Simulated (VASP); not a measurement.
Input

```
SYSTEM = TiAl
PREC = Accurate
ENCUT = 520
EDIFF = 1E-7
ISMEAR = -1
SIGMA = 0.05
LREAL = .False.
LASPH = .True.
NELM = 60
ALGO = Normal
ISIF = 2
LWAVE = .False.
LCHARG = .True.
GGA = PS
LELF = .True.
LVHAR = .True.
NBANDS = 14
```

Launched as:

```sh
cat potpaw_PBE.64/Ti_sv/POTCAR potpaw_PBE.64/Al/POTCAR > POTCAR
mpirun -np 1 vasp_std > vasp.out
```

Below, planes, directions and counts refer to the standardised cell (a = 4.01 Å, b = 4.01 Å, c = 4.06 Å, α = 90.00°, β = 90.00°, γ = 90.00°).

Space group P1; changed on purpose from its base cell (atoms moved at random by about 0.05 A); computed pressure about −4 GPa in this cell.

The calculation used VASP, Kohn-Sham DFT of a periodic cell, PBEsol, VASP PAW PBE potentials, recommended.

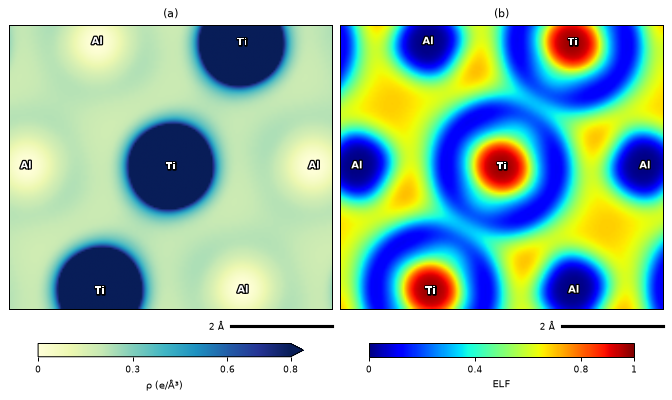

TiAl. (a) valence charge density (pseudo); (b) ELF on the (111) plane of the standardised cell.

### Describe what can be read from this map.

Atoms in the plane: Ti and Al.
Ti–Al (2.83 Å): ρ is about 0.21 e/Å³ halfway; the ELF is about 0.35 at the midpoint.
Ti–Ti (2.84 Å): the density is about 0.22 e/Å³ at the midpoint; the ELF is about 0.30 at the midpoint.
Al–Al (2.84 Å): the density is about 0.22 e/Å³ at the midpoint; the ELF peaks at about 0.70 between the atoms.
Ti–Al (2.87 Å): ρ at the midpoint is about 0.19 e/Å³; the ELF is about 0.40 at the midpoint.
Between the atoms the lowest density in this plane is 0.18 e/Å³.
The features right at Ti lie inside the PAW spheres, where the map follows smoothed inner orbitals and isn't to be read closely.

Cost: the PBEsol single point behind this (2 atoms in its input) took 2.5 min on one MPI rank of AMD EPYC 7R43 (Zen 3). The host was shared with other jobs.
